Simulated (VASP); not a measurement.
# InPd: vacancies and antisites compared, part 5 of 7

Wanted: a map of the native defects of InPd, all in one supercell and at one level. The start is a computed cell from the Materials Project.

VASP 6.6.1, plane waves and PAW; the level of theory is named at each step.

So far, formation energy of the neutral defect (eV): step 7 (this defect's formation energies, 53 atoms, defect vacancy …) 0.788.

**8. The defect cell, 53 atoms, defect In vacancy**

This step: PBEsol; plane waves and PAW (In, Pd) (VASP 6.6.1).

System of this step: In26Pd27. The cell holds 53 atoms: 26 In and 27 Pd. Its edges and angles: a = 9.738 Å, b = 9.738 Å, c = 9.738 Å, α = 90.0°, β = 90.0°, γ = 90.0°. It derives from InPd. Nearest the centre at fractional (0.000, 0.000, 0.000): Pd53 at 2.81 Å, Pd47 at 2.81 Å, Pd35 at 2.81 Å, Pd51 at 2.81 Å, Pd29 at 2.81 Å, Pd27 at 2.81 Å, Pd33 at 2.81 Å, Pd45 at 2.81 Å.

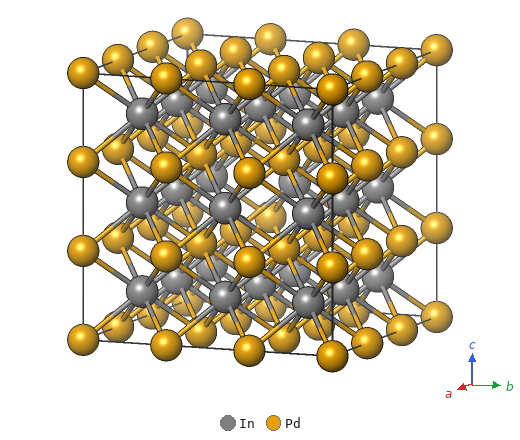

The cell of this step (indium grey, palladium orange). Some periodic images of atoms are drawn too.

INCAR

```
SYSTEM = In26Pd27
PREC = Normal
ENCUT = 300
EDIFF = 1E-05
NELM = 120
ISMEAR = 1
SIGMA = 0.2
LREAL = Auto
ALGO = Fast
GGA = PS
NBANDS = 216
LASPH = .TRUE.
LORBIT = 11
LWAVE = .FALSE.
LCHARG = .TRUE.
KPAR = 4
NCORE = 2
IBRION = 2
NSW = 50
ISIF = 2
EDIFFG = -0.03
POTIM = 0.4
MAXMIX = 40
ISYM = 2
```

POSCAR

```
In26Pd27
1.0
    9.7380996528      0.0000000000      0.0000000000
    0.0000000000      9.7380996528      0.0000000000
    0.0000000000      0.0000000000      9.7380996528
In Pd
26 27
Direct
    0.0000000000      0.0000000000      0.3333333300
    0.0000000000      0.0000000000      0.6666666700
    0.0000000000      0.3333333300      0.0000000000
    0.0000000000      0.3333333300      0.3333333300
    0.0000000000      0.3333333300      0.6666666700
    0.0000000000      0.6666666700      0.0000000000
    0.0000000000      0.6666666700      0.3333333300
    0.0000000000      0.6666666700      0.6666666700
    0.3333333300      0.0000000000      0.0000000000
    0.3333333300      0.0000000000      0.3333333300
    0.3333333300      0.0000000000      0.6666666700
    0.3333333300      0.3333333300      0.0000000000
    0.3333333300      0.3333333300      0.3333333300
    0.3333333300      0.3333333300      0.6666666700
    0.3333333300      0.6666666700      0.0000000000
    0.3333333300      0.6666666700      0.3333333300
    0.3333333300      0.6666666700      0.6666666700
    0.6666666700      0.0000000000      0.0000000000
    0.6666666700      0.0000000000      0.3333333300
    0.6666666700      0.0000000000      0.6666666700
    0.6666666700      0.3333333300      0.0000000000
    0.6666666700      0.3333333300      0.3333333300
    0.6666666700      0.3333333300      0.6666666700
    0.6666666700      0.6666666700      0.0000000000
    0.6666666700      0.6666666700      0.3333333300
    0.6666666700      0.6666666700      0.6666666700
    0.1666666700      0.1666666700      0.1666666700
    0.1666666700      0.1666666700      0.5000000000
    0.1666666700      0.1666666700      0.8333333300
    0.1666666700      0.5000000000      0.1666666700
    0.1666666700      0.5000000000      0.5000000000
    0.1666666700      0.5000000000      0.8333333300
    0.1666666700      0.8333333300      0.1666666700
    0.1666666700      0.8333333300      0.5000000000
    0.1666666700      0.8333333300      0.8333333300
    0.5000000000      0.1666666700      0.1666666700
    0.5000000000      0.1666666700      0.5000000000
    0.5000000000      0.1666666700      0.8333333300
    0.5000000000      0.5000000000      0.1666666700
    0.5000000000      0.5000000000      0.5000000000
    0.5000000000      0.5000000000      0.8333333300
    0.5000000000      0.8333333300      0.1666666700
    0.5000000000      0.8333333300      0.5000000000
    0.5000000000      0.8333333300      0.8333333300
    0.8333333300      0.1666666700      0.1666666700
    0.8333333300      0.1666666700      0.5000000000
    0.8333333300      0.1666666700      0.8333333300
    0.8333333300      0.5000000000      0.1666666700
    0.8333333300      0.5000000000      0.5000000000
    0.8333333300      0.5000000000      0.8333333300
    0.8333333300      0.8333333300      0.1666666700
    0.8333333300      0.8333333300      0.5000000000
    0.8333333300      0.8333333300      0.8333333300
```

KPOINTS

```
Automatic mesh
0
Monkhorst-Pack
3 3 3
0 0 0
```

Potentials, in the order of the species: In and Pd (PBE family, release 64).

Started as:

```console
mpirun -np 8 vasp_std
```

Log:

```text
[... set-up lines as in an earlier step ...]
 entering main loop
       N       E                     dE             d eps       ncg     rms          rms(c)
DAV:   1     0.142051108729E+04    0.14205E+04   -0.10929E+05  1736   0.920E+02
DAV:   2    -0.191887634554E+03   -0.16124E+04   -0.15253E+04  1912   0.230E+02
DAV:   3    -0.271868067159E+03   -0.79980E+02   -0.77135E+02  1960   0.482E+01
DAV:   4    -0.273900352599E+03   -0.20323E+01   -0.20078E+01  2016   0.750E+00
DAV:   5    -0.273970842750E+03   -0.70490E-01   -0.70377E-01  2000   0.130E+00    0.356E+01
RMM:   6    -0.268489020200E+03    0.54818E+01   -0.17344E+01  1728   0.923E+00    0.179E+01
RMM:   7    -0.266668265614E+03    0.18208E+01   -0.23259E+00  1728   0.284E+00    0.719E+00
RMM:   8    -0.266214552723E+03    0.45371E+00   -0.91048E-01  1729   0.181E+00    0.210E+00
RMM:   9    -0.266222623802E+03   -0.80711E-02   -0.15581E-01  1753   0.562E-01    0.197E+00
RMM:  10    -0.266224566385E+03   -0.19426E-02   -0.39000E-02  1773   0.297E-01    0.837E-01
RMM:  11    -0.266218741150E+03    0.58252E-02   -0.19568E-02  1736   0.219E-01    0.207E-01
RMM:  12    -0.266218850106E+03   -0.10896E-03   -0.46993E-03  1769   0.113E-01    0.764E-02
RMM:  13    -0.266218944548E+03   -0.94442E-04   -0.14349E-03  1824   0.491E-02    0.906E-02
RMM:  14    -0.266218937228E+03    0.73207E-05   -0.22090E-04  1773   0.257E-02    0.324E-02
RMM:  15    -0.266218933333E+03    0.38950E-05   -0.61934E-05  1333   0.111E-02
   1 F= -.26621893E+03 E0= -.26621192E+03  d E =-.266219E+03
 curvature:   0.00 expect dE= 0.000E+00 dE for cont linesearch  0.000E+00
 trial: gam= 0.00000 g(F)=  0.890E-01 g(S)=  0.000E+00 ort = 0.000E+00 (trialstep = 0.100E+01)
 search vector abs. value=  0.890E-01
 bond charge predicted
       N       E                     dE             d eps       ncg     rms          rms(c)
DAV:   1    -0.266292993885E+03   -0.74057E-01   -0.76975E-01  1824   0.157E+00    0.446E-01
RMM:   2    -0.266294829093E+03   -0.18352E-02   -0.30937E-02  1728   0.320E-01    0.165E-01
RMM:   3    -0.266295220353E+03   -0.39126E-03   -0.53338E-03  1755   0.129E-01    0.839E-02
RMM:   4    -0.266295292262E+03   -0.71909E-04   -0.10157E-03  1774   0.594E-02    0.498E-02
RMM:   5    -0.266295313127E+03   -0.20865E-04   -0.24709E-04  1758   0.304E-02    0.334E-02
RMM:   6    -0.266295315325E+03   -0.21974E-05   -0.82721E-05  1687   0.195E-02
   2 F= -.26629532E+03 E0= -.26628821E+03  d E =-.763820E-01
[... from here on, the cycles between the ionic steps are left out ...]
   3 F= -.26636338E+03 E0= -.26635652E+03  d E =-.144443E+00
   4 F= -.26636584E+03 E0= -.26635912E+03  d E =-.146908E+00
   5 F= -.26636592E+03 E0= -.26635927E+03  d E =-.146983E+00
   6 F= -.26636610E+03 E0= -.26635942E+03  d E =-.147170E+00
   7 F= -.26637343E+03 E0= -.26636694E+03  d E =-.732985E-02
   8 F= -.26639443E+03 E0= -.26638828E+03  d E =-.283319E-01
   9 F= -.26642336E+03 E0= -.26641691E+03  d E =-.572540E-01
  10 F= -.26639533E+03 E0= -.26638644E+03  d E =-.292287E-01
  11 F= -.26642537E+03 E0= -.26641823E+03  d E =-.592660E-01
  12 F= -.26642721E+03 E0= -.26642036E+03  d E =-.611100E-01
  13 F= -.26643463E+03 E0= -.26642805E+03  d E =-.742021E-02
  14 F= -.26643592E+03 E0= -.26642968E+03  d E =-.870548E-02
  15 F= -.26643606E+03 E0= -.26642976E+03  d E =-.885021E-02
  16 F= -.26644083E+03 E0= -.26643473E+03  d E =-.477153E-02
  17 F= -.26644205E+03 E0= -.26643646E+03  d E =-.599194E-02
 curvature:  -4.80 expect dE=-0.507E-02 dE for cont linesearch -0.114E-02
 ZBRENT: interpolating
 opt :   6.3071  next Energy=  -266.442822 (dE=-0.676E-02)
 bond charge predicted
       N       E                     dE             d eps       ncg     rms          rms(c)
DAV:   1    -0.266441084692E+03    0.97675E-03   -0.16267E+00  1744   0.224E+00    0.188E-01
RMM:   2    -0.266442527649E+03   -0.14430E-02   -0.15485E-02  1729   0.313E-01    0.639E-02
RMM:   3    -0.266442860256E+03   -0.33261E-03   -0.36278E-03  1740   0.131E-01    0.986E-03
RMM:   4    -0.266442939514E+03   -0.79259E-04   -0.78505E-04  1896   0.576E-02    0.106E-02
RMM:   5    -0.266442958555E+03   -0.19041E-04   -0.19643E-04  1618   0.264E-02    0.115E-02
RMM:   6    -0.266442960318E+03   -0.17627E-05   -0.31982E-05  1340   0.108E-02
  18 F= -.26644296E+03 E0= -.26643720E+03  d E =-.689729E-02
 curvature:  -3.23 expect dE=-0.119E-02 dE for cont linesearch -0.924E-06
 trial: gam= 0.11447 g(F)=  0.367E-03 g(S)=  0.000E+00 ort = 0.284E-04 (trialstep = 0.322E+01)
 search vector abs. value=  0.411E-03
 reached required accuracy - stopping structural energy minimisation
```

Wall time 15 min (8 MPI ranks of AMD EPYC 7R13 (Zen 3), shared host); peak memory 2.4 GiB.

From OUTCAR (step 8):

```text
   NELECT =     348.0000    total number of electrons

 E-fermi :   8.5892

 k-point     1 :       0.0000    0.0000    0.0000
  band No.  band energies     occupation
    ...
    173       8.5957      0.94540
    174       8.5957      0.94540
    175       8.5957      0.94540
    176       8.6129      0.80157
    177       8.6129      0.80157
    178       8.7901     -0.05110
    179       8.7901     -0.05110
    180       8.7901     -0.05110
    181      10.5122     -0.00000
    182      10.5122     -0.00000
    ...

  Total       -4.6808268     -4.6808268     -4.6808268     -0.0000000      0.0000000     -0.0000000
  in kB       -8.1210187     -8.1210187     -8.1210187     -0.0000000      0.0000000     -0.0000000
  external PRESSURE =      -8.1210187 kB  Pullay stress =       0.0000000 kB

 POSITION                                       TOTAL-FORCE (eV/Angst)
 -----------------------------------------------------------------------------------
      0.00000      0.00000      3.10939        -0.000000     -0.000000      0.017223
      0.00000      0.00000      6.62871        -0.000000     -0.000000     -0.017223
      0.00000      3.10939      0.00000        -0.000000      0.017223      0.000000
      0.00000      3.25462      3.25462        -0.000000      0.009968      0.009968
      0.00000      3.25462      6.48348        -0.000000      0.009968     -0.009968
      0.00000      6.62871      0.00000        -0.000000     -0.017223      0.000000
      0.00000      6.48348      3.25462        -0.000000     -0.009968      0.009968
      0.00000      6.48348      6.48348        -0.000000     -0.009968     -0.009968
      3.10939      0.00000      0.00000         0.017223     -0.000000      0.000000
      3.25462      0.00000      3.25462         0.009968     -0.000000      0.009968
      3.25462      0.00000      6.48348         0.009968     -0.000000     -0.009968
      3.25462      3.25462      0.00000         0.009968      0.009968      0.000000
      3.24182      3.24182      3.24182         0.003719      0.003719      0.003719
      3.24182      3.24182      6.49628         0.003719      0.003719     -0.003719
      3.25462      6.48348      0.00000         0.009968     -0.009968      0.000000
      3.24182      6.49628      3.24182         0.003719     -0.003719      0.003719
      3.24182      6.49628      6.49628         0.003719     -0.003719     -0.003719
      6.62871      0.00000      0.00000        -0.017223     -0.000000      0.000000
      6.48348      0.00000      3.25462        -0.009968     -0.000000      0.009968
      6.48348      0.00000      6.48348        -0.009968     -0.000000     -0.009968
      6.48348      3.25462      0.00000        -0.009968      0.009968      0.000000
      6.49628      3.24182      3.24182        -0.003719      0.003719      0.003719
      6.49628      3.24182      6.49628        -0.003719      0.003719     -0.003719
      6.48348      6.48348      0.00000        -0.009968     -0.009968      0.000000
[...]
-----------------------------------------------------------------------------------
    total drift:                                0.000000      0.000000      0.000000

  FREE ENERGIE OF THE ION-ELECTRON SYSTEM (eV)
  ---------------------------------------------------
  free  energy   TOTEN  =      -266.4429603176 eV

  energy  without entropy=     -266.4256900619  energy(sigma->0) =     -266.43720357

[... 8 parts as in an earlier step ...]

[... 8 further parts left out ...]
```

Relaxation path:

```
step  energy less that of the first step (eV)  largest force (eV/Å)
   1                                   0.0000                0.5884
   2                                  -0.0764                0.4289
   3                                  -0.1444                0.0908
   4                                  -0.1469                0.0929
   5                                  -0.1470                0.0991
   6                                  -0.1472                0.0876
   7                                  -0.1545                0.0865
   8                                  -0.1755                0.0788
   9                                  -0.2044                0.1019
  10                                  -0.1764                0.1178
  11                                  -0.2064                0.1021
  12                                  -0.2083                0.1041
  13                                  -0.2157                0.0593
  14                                  -0.2170                0.0552
  15                                  -0.2171                0.0546
  16                                  -0.2219                0.0412
  17                                  -0.2231                0.0360
  18                                  -0.2240                0.0257
```

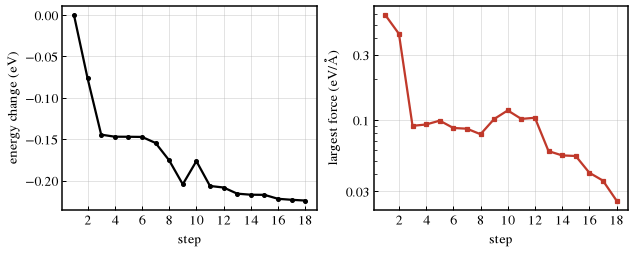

Energy and largest force along the relaxation.

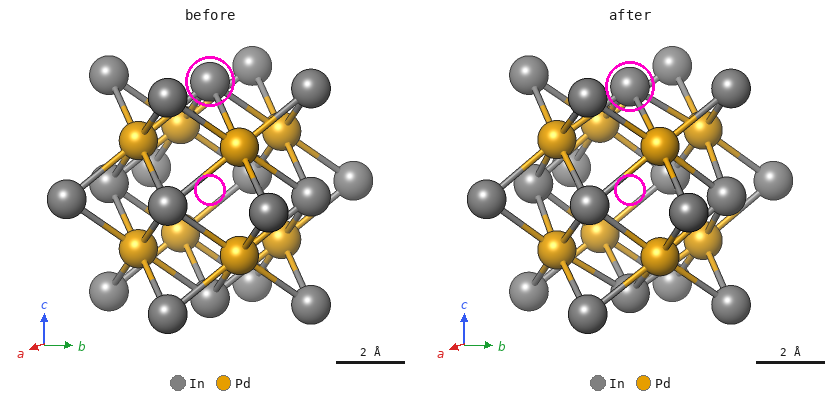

Before and after: the atoms that start within 5 Å of the centre. In1, which moves most, is ringed if it is among them. A ring with no atom in it marks the empty centre.

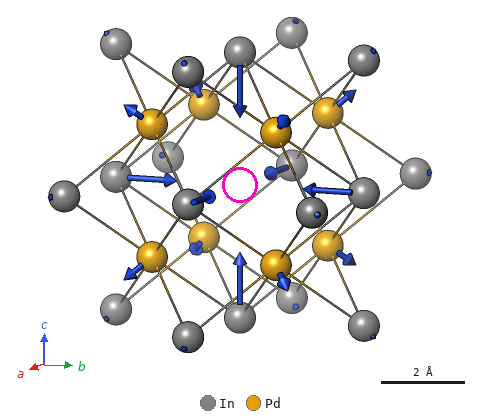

Displacements in the relaxation near the centre, exaggerated; the longest in the cell stands for 0.14 Å. A ring marks the centre wherever it is empty.

The atoms that moved most (Å):

| atom | dx | dy | dz | length |
| --- | --- | --- | --- | --- |
| In1 | 0.000 | 0.000 | -0.137 | 0.137 |
| In2 | 0.000 | 0.000 | 0.137 | 0.137 |
| In3 | 0.000 | -0.137 | 0.000 | 0.137 |
| In6 | 0.000 | 0.137 | 0.000 | 0.137 |
| In9 | -0.137 | 0.000 | 0.000 | 0.137 |
| In18 | 0.137 | 0.000 | 0.000 | 0.137 |
| Pd27 | 0.037 | 0.037 | 0.037 | 0.064 |
| Pd29 | 0.037 | 0.037 | -0.037 | 0.064 |

Numbers from this step:

```
electronic steps        : 154
electrons               : 348
free energy (TOTEN)     : -266.4430 eV
energy at zero smearing : -266.4372 eV
Fermi energy            : 8.589 eV
```

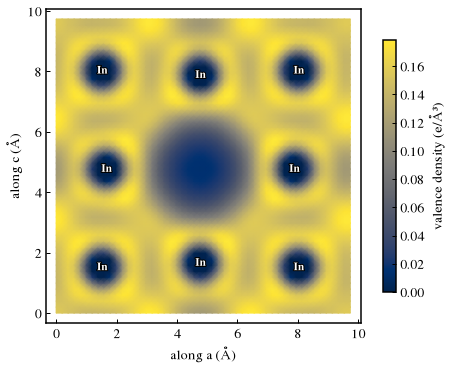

Valence density in the ac plane at fractional y = 0.000, through the centre, with atoms of In within 0.45 Å of it. It is the smooth field of the valence electrons, not physical close to the nuclei.

The run ended after 18 ionic steps, 0.224 eV below its first step, once the forces on the free atoms met EDIFFG = -0.03.

The 8 first neighbours (Pd) lie 2.81 Å from the site in the perfect crystal and 2.88 Å on average after the relaxation (+2.3 %).

**9. This defect's formation energies, 53 atoms, defect vacancy, element In**

This step: point defect, PBEsol; plane waves and PAW (VASP 6.6.1).

This step runs nothing: it gathers the runs above.

This step gave:

| Quantity | Value |
| --- | --- |
| formation energy of the neutral defect | 1.342 eV |

Formation energy:

| formation energy (eV) | largest move (Å) |
| --- | --- |
| 1.342 | 0.1366 |

E_f is E(defect cell) less E(perfect cell), corrected for the atoms exchanged with their references.

References, in eV an atom: In -2.971 (crystal I4/mmm) and Pd -5.973 (crystal Fm-3m). They were run at the supercell's cutoff and functional, without U, and count each element from its own phase.

(Continued in part 6 of 7.)

[Lines on the potential files, build, host, timing and source positions are cut from VASP's logs without a mark.]

[Logs are printed without paths, hosts, clocks, repeated set-up lines and the standing remarks that a program may print on its own settings, such as how far it seeks lower states.]

[Hosts, paths, dates, database ids (printed as entryN), source tags and the programs' standing remarks are cut or masked in the printed files.]

[Runs that stopped without an error message from VASP are left out.]

[In band tables of VASP the shares of atoms and orbitals are scaled to a sum of 1 inside the atoms' spheres.]
